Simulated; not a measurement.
# Run report: Ta$_{2}$O$_{5}$, single-point calculation

System: Ta$_{2}$O$_{5}$ (I4/mmm, 7 atoms in the cell).
Method: DFT LDA, scalar-relativistic, plane waves, PAW, PAW set soft_1, no spin polarisation.

The structure derives from a Materials Project entry. Figures and captions count atoms from 1; the log counts them from 0 in places.

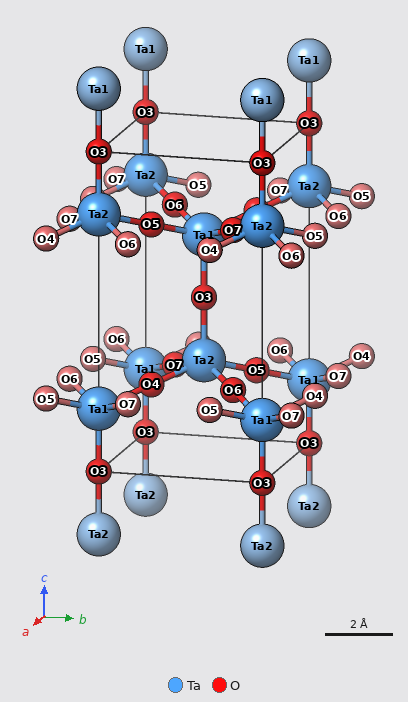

Figure 1. The structure as given in the input (ball-and-stick view of the cell 2 times as large as that of the calculation, set on its symmetry axes, seen slightly off an axis; neighbours outside the cell are drawn fainter; atoms are numbered from 1 in the order of the input). Near neighbours in the crystal (not all of them lie inside the picture): Ta has 5 O at 1.87 to 1.93 Å; O has 2 Ta at 1.87 to 1.93 Å.

### The input
```yaml
crystal:
  lattice:
    - [-2.54175, 2.54175, 4.92685]
    - [2.54175, -2.54175, 4.92685]
    - [2.54175, 2.54175, -4.92685]
  atoms:
    - { symbol: Ta, position: [0.1963721092, 0.1963721092, 0.0] }
    - { symbol: Ta, position: [0.8036278908, 0.8036278908, 0.0] }
    - { symbol: O, position: [0.0, 0.0, 0.0] }
    - { symbol: O, position: [0.5, 0.0, 0.0] }
    - { symbol: O, position: [0.0, 0.5, 0.0] }
    - { symbol: O, position: [0.0, 0.0, 0.5] }
    - { symbol: O, position: [0.5, 0.5, 0.5] }
basis:
  ecutwfc: 520.0
kpoints:
  mp_grid: { grid: [8, 8, 8] }
hamiltonian:
  xc: lda
  pseudopotentials: { kind: paw, paw: { folder: soft_1 } }
scf:
  occupations: { method: gaussian, width: 0.05 }
output:
  forces: true
  stress: true
  eigenvalues: true
  write_density: true
  write_potential: true
  elf: true
  volumetric_format: npy
```

Hardware: 2 threads of Arm Neoverse N1, 98 GiB of memory available, shared host.

Run as:
```bash
dft run input.yaml --threads 2 --pin off --max-ram 4096MiB --backend cpu --events-out ev --progress --plain --runs-dir out
```

### What the program printed
```
Warning: [file] the record states the generating functional pbe (its physics header spells it `PBE`), which answers neither for hamiltonian.xc's functional nor for the lda family's — results may be inconsistent (PPs are generated against a specific XC)
Warning: [file] the record states the generating functional pbe (its physics header spells it `PBE`), which answers neither for hamiltonian.xc's functional nor for the lda family's — results may be inconsistent (PPs are generated against a specific XC)
Engine: dft, aarch64-unknown-linux-gnu
Pseudopotentials: kind: paw
Pseudopotential: Ta, paw, valence charge 13, recommended cutoff 420 eV (normal), [file]
Pseudopotential: O, paw, valence charge 6, recommended cutoff 420 eV (normal), [file]
Functional definition: SPW92
  exchange = slater_x
  correlation = pw_c
Crystal: 7 atoms, lattice volume = 127.320 Å³
Basis set: ecut = 520 eV, 3451 PW (Γ)
Bands: 35, of which v1, the nominal top of the filled ones, is band 28 counted from 1 (27 counted from 0)
Symmetry: 16 space group operations
Space group: I4/mmm (ITA 139), of the structure as read, at distance tolerance 5.0e-5 Å
k-points: 59 of 512
Non-local potential: Ta, projectors of the file, l = 0: 3, l = 1: 2, l = 2: 2, l = 3: 1
Non-local potential: O, projectors of the file, l = 0: 2, l = 1: 2, l = 2: 1
PAW form: soft (Blöchl's): semilocal exchange-correlation on the pseudo side does not see the compensation charge
PAW frozen core: Ta, regenerated for the run's functional, and the local potential with it (the file was generated under x = pbe(κ = 0.804, μ = 0.2195149727645171), c = pbe(β = 0.06672455060314922))
PAW frozen core: O, regenerated for the run's functional, and the local potential with it (the file was generated under x = pbe(κ = 0.804, μ = 0.2195149727645171), c = pbe(β = 0.06672455060314922))
PAW one-centre angular grid: Ta, 590 points (default); XC on 64 Gauss nodes
PAW one-centre angular grid: O, 110 points (default); XC on 64 Gauss nodes
Initial density: superposition of atomic densities (chi_scale 0.1, normalization cell, long waves kept (reshape's long-wave potential 0.00 eV rms))
Initial wavefunctions: pseudopotential atomic-orbital guess
Functional: x = slater, c = lda
SCF iter   1: F=—  HF=-22150.673609 eV  |F-HF|=—  |Δ(HF+E_count)|=         —  Δρ=6.52e-2  dr2=5.56e0  ethr=3.10e-3  ⟨swp⟩=5.8  Hψ=7965  notcnv=0
preconditioner: auto → Resta (q_TF=auto, 2.379 Å⁻¹)  ε∞=4.0  [insulator: Δε(μ)=2.279 eV  Ē_g=11.975 eV  σ=0.050 eV  W_gap=1.00  n_scr=30 (ndim 8)  ℏωp=20.8 eV  f_vac=0.228  D(μ)=0.00/eV (n_scr^D=0)  ε∞_Penn≈4.0]
SCF iter   2: F=—  HF=-22149.409980 eV  |F-HF|=—  |Δ(HF+E_count)|=    1.26e0  Δρ=3.31e-2  dr2=1.21e0  ethr=3.10e-3  ⟨swp⟩=2.1  Hψ=3991  notcnv=0  defer=144
SCF iter   3: F=—  HF=-22149.100204 eV  |F-HF|=—  |Δ(HF+E_count)|=   3.10e-1  Δρ=1.48e-2  dr2=4.28e-1  ethr=2.16e-3  ⟨swp⟩=2.1  Hψ=3120  notcnv=0  defer=144
SCF iter   4: F=—  HF=-22148.965247 eV  |F-HF|=—  |Δ(HF+E_count)|=   1.35e-1  Δρ=3.54e-3  dr2=2.77e-2  ethr=7.64e-4  ⟨swp⟩=3.0  Hψ=3965  notcnv=0  defer=143
SCF iter   5: F=—  HF=-22148.969576 eV  |F-HF|=—  |Δ(HF+E_count)|=   4.33e-3  Δρ=3.31e-3  dr2=1.32e-2  ethr=4.95e-5  ⟨swp⟩=2.0  Hψ=3341  notcnv=0  defer=143
SCF iter   6: F=—  HF=-22148.968548 eV  |F-HF|=—  |Δ(HF+E_count)|=   1.03e-3  Δρ=1.12e-3  dr2=1.99e-3  ethr=2.35e-5  ⟨swp⟩=2.0  Hψ=3214  notcnv=0  defer=143
SCF iter   7: F=—  HF=-22148.969725 eV  |F-HF|=—  |Δ(HF+E_count)|=   1.18e-3  Δρ=2.41e-4  dr2=9.93e-5  ethr=3.56e-6  ⟨swp⟩=2.0  Hψ=2887  notcnv=0  defer=143
SCF iter   8: F=—  HF=-22148.969905 eV  |F-HF|=—  |Δ(HF+E_count)|=   1.79e-4  Δρ=3.23e-5  dr2=2.48e-6  ethr=1.77e-7  ⟨swp⟩=2.0  Hψ=2646  notcnv=0  defer=143
SCF iter   9: F=—  HF=-22148.969913 eV  |F-HF|=—  |Δ(HF+E_count)|=   8.55e-6  Δρ=6.66e-6  dr2=1.19e-7  ethr=4.43e-9  ⟨swp⟩=2.0  Hψ=2740  notcnv=0  defer=143
SCF iter  10: F=-22148.969914 eV  HF=-22148.969914 eV  |F-HF|=2.00e-8  |Δ(HF+E_count)|=   3.58e-7  Δρ=1.85e-6  dr2=7.20e-9  ethr=1.79e-10  ⟨swp⟩=15.9  Hψ=15304  notcnv=0
SCF 1 converged in 10 iterations: F = -22148.969914 eV  dr2 = 7.20e-9
  greatest PAW one-centre occupation: 0.999 electrons in one spin orbital (limit 2), on the Ta atom at site 1 (counted from 0), in its partial waves of l = 0
```

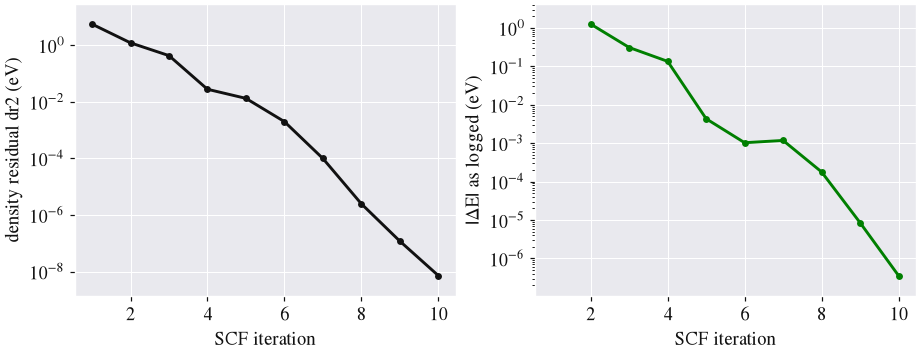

Figure 2. Convergence of the self-consistent field: density residual dr2 and size of the energy change against the SCF iteration. The residual falls at every step.

```
SCF converged after 10 iterations
Free energy (F): -22148.969914 eV
Harris-Foulkes:  -22148.969914 eV  (|F-HF|=2.00e-8)
Internal energy: -22148.969914 eV  (E = F + TS)
E sigma→0 (E₀):  -22148.969914 eV
Fermi energy:    5.165253 eV
--- Per-component energies (eV) ---
  E_band       = -732.117974
  E_kinetic    = 1617.719306
  E_local      = -5825.174865  (includes V_loc(G=0)·N_el)
  E_nonlocal   = 267.493857
  E_hartree    = 2280.879117
  E_xc         = -983.105751
  E_vxc        = -912.890224  (∫ρ·V_xc dr)
  E_paw        = -16877.835321  (= ΣΔE_a)
  E_vpaw       = -441.026230  (= ΣTr[D̂ρ^β])
  E_aug_tail   = 0.001195  (compensation charges beyond the density's cutoff)
  E_ewald      = -2629.950054
  E_core_change = 1.002601  (= ΣΔE_core)
  E_smearing   = -0.000000  (= −TS)
  E_closure    = -0.000000  (closes the sum)
  Σ components = -22148.969914   (vs F -22148.969914, Δ=0.00e0)
--- Forces (eV/Å), atoms counted from 1 ---
  atom   1  Ta     0.00000000    -0.00000000    -2.93611778
  atom   2  Ta     0.00000000     0.00000000     2.93611778
  atom   3  O     -0.00000000     0.00000000     0.00000000
  atom   4  O      0.00000000    -0.00000000     0.00000000
  atom   5  O      0.00000000    -0.00000000    -0.00000000
  atom   6  O      0.00000000     0.00000000     0.00000000
  atom   7  O      0.00000000     0.00000000     0.00000000
  max |Σ_I F_I| component: 3.47e-18 eV/Å
--- Stress (GPa, compression-positive) ---
       10.857928       0.000000       0.000000
        0.000000      10.857928       0.000000
       -0.000000      -0.000000      -5.716862
  P = ⅓ Tr σ = 5.3330 GPa (53.330 kbar)
--- Band table (eV; the first three rows and the last of 59) ---
  k-point 0: bands = ["-63.6510", "-63.6509", "-30.4657", "-30.4657", "-30.4585", "-30.3784", "-30.3149", "-30.3149", "-14.0862", "-13.2155", "-13.2086", "-12.0016", "-12.0016", "-2.4952", "-2.1083", "-1.7519", "-1.5170", "-1.0105", "-1.0105", "0.7585", "1.3215", "1.3215", "2.2789", "2.2789", "2.7164", "3.0476", "3.0476", "4.3491", "5.9784", "6.4808", "6.4808", "6.7472", "8.5296", "10.9638", "11.2678"]
  k-point 1: bands = ["-63.6510", "-63.6509", "-30.4673", "-30.4603", "-30.4471", "-30.3745", "-30.3367", "-30.3136", "-13.9872", "-13.2079", "-13.1188", "-12.2679", "-12.0118", "-2.3705", "-1.7246", "-1.5428", "-1.5046", "-1.0083", "-0.9309", "0.7045", "1.0173", "1.2833", "1.9477", "2.2714", "2.4547", "2.6472", "2.8372", "4.1528", "6.4905", "6.5765", "6.9497", "7.0282", "8.7599", "10.6508", "10.8896"]
  k-point 2: bands = ["-63.6510", "-63.6509", "-30.4712", "-30.4650", "-30.4092", "-30.3883", "-30.3577", "-30.3105", "-13.8157", "-13.2035", "-12.8415", "-12.7844", "-12.0361", "-2.3311", "-1.4759", "-0.9945", "-0.9944", "-0.9417", "-0.6285", "0.2328", "0.6469", "1.1270", "1.5978", "2.0450", "2.0631", "2.2596", "2.4741", "3.5500", "6.4970", "7.4155", "7.7614", "8.2092", "8.9906", "10.0373", "10.2918"]
  k-point 58: bands = ["-63.6510", "-63.6510", "-30.4686", "-30.4686", "-30.4460", "-30.3915", "-30.3120", "-30.3120", "-13.9465", "-13.3587", "-13.2141", "-12.0041", "-12.0041", "-2.5031", "-2.1281", "-1.7713", "-1.3232", "-0.4995", "-0.4995", "0.2214", "0.6499", "0.6499", "1.9895", "1.9895", "2.6865", "2.9677", "2.9677", "4.3487", "6.0936", "8.1966", "8.1966", "8.9418", "9.5740", "9.8043", "9.9615"]
```

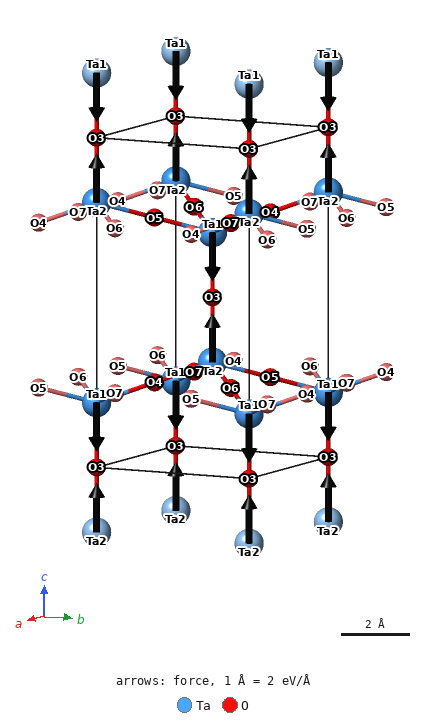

Figure 3. Forces on the atoms as black arrows (ball-and-stick view of the cell 2 times as large as that of the calculation, set on its symmetry axes, seen at an oblique angle; neighbours outside the cell are drawn fainter; atoms are numbered from 1 in the order of the input). The largest act on Ta1, Ta2 (2.94 eV/Å). The geometry is not a stationary point of this energy.

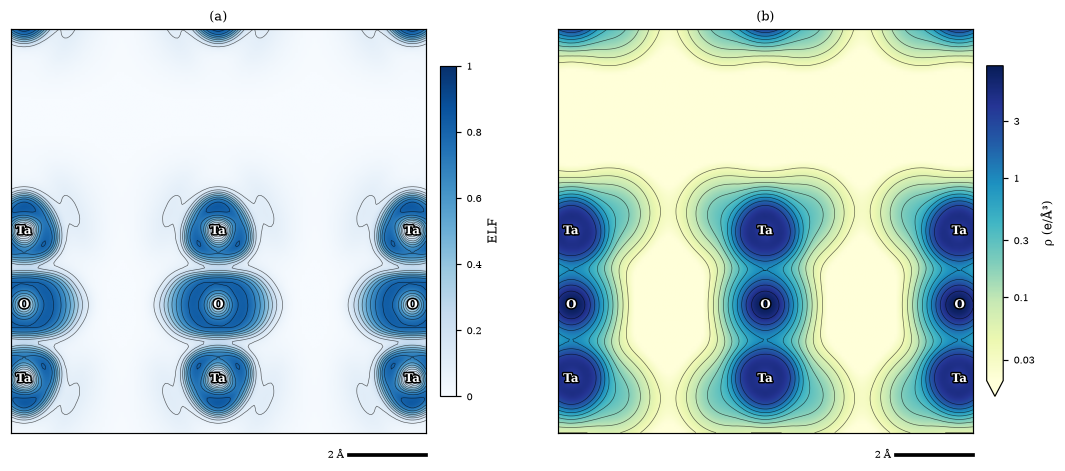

Figure 4. (a) ELF; (b) valence electron density on the (100) plane of the conventional cell. Atoms in the plane: Ta and O. Ta–O (1.93 Å): the density is about 0.98 e/Å³ at the midpoint; the ELF peaks at about 0.80 in the valence shell of O, 0.6 Å from its nucleus, and drops to about 0.25 between the two atoms. The density dies away to nearly zero in the voids. The strong features right at Ta lie inside the PAW spheres (semicore, d or f shells) and say nothing about bonding. Core electrons are frozen (PAW), so the fields are smoothed inside the atomic spheres.

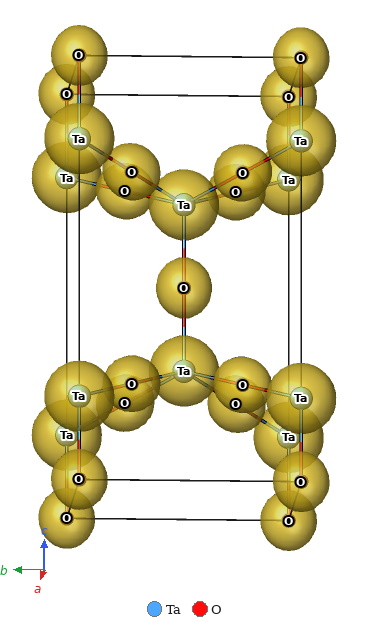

Figure 5. Isosurface of the valence charge density (pseudo) at 1.5 e/Å³ (yellow), seen at an oblique angle. Sticks mark near contacts. The outline is the cell set on symmetry axes. At this value the density breaks into separate islands; it holds about 60 % of the electrons treated as valence (semicore included). It is pinched off along the Ta–O (1.87 Å) and Ta–O (1.93 Å) contacts. On the grid the lowest density along these lines, outside the cores, is 1.1 e/Å³ (Ta–O, 1.87 Å) and 0.95 e/Å³ (Ta–O, 1.93 Å).

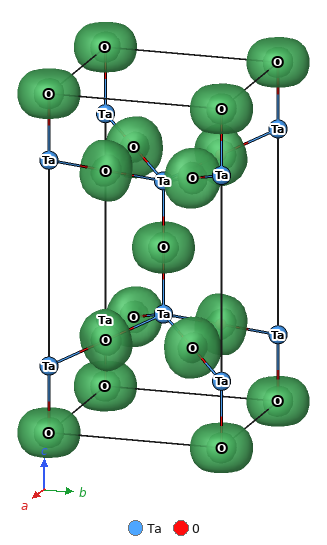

Figure 6. Isosurface of the electron localisation function at 0.75 (green), seen slightly off an axis. Only the valence region is drawn (cores and ρ < 0.01 e/Å³ removed). Sticks mark near contacts. The outline is the cell set on symmetry axes. Values along the shortest contacts: Ta–O (1.87 Å): the ELF peaks at about 0.80 in the valence shell of O, 0.5 Å from its nucleus, and drops to about 0.25 between the two atoms. Ta–O (1.93 Å): the ELF peaks at about 0.80 in the valence shell of O, 0.6 Å from its nucleus, and drops to about 0.25 between the two atoms.

### Key numbers

| quantity | value |
| --- | --- |
| outcome | converged |
| space group (tolerance 0.01 Å) | I4/mmm (139) |
| electrons treated | 56 |
| free energy | −22148.9699 eV |
| Fermi energy | 5.165 eV |
| gap on the k-point mesh | 1.63 eV |
| pressure | 5.33 GPa |
| largest force (length of the vector) | 2.936 eV/Å |
| wall time | 24 s (CPU time 48 s) |
| peak memory | 0.56 GiB |

### Remarks

The program warns: the PAW datasets were made with another functional. Spin–orbit coupling is left out, which matters for Ta.
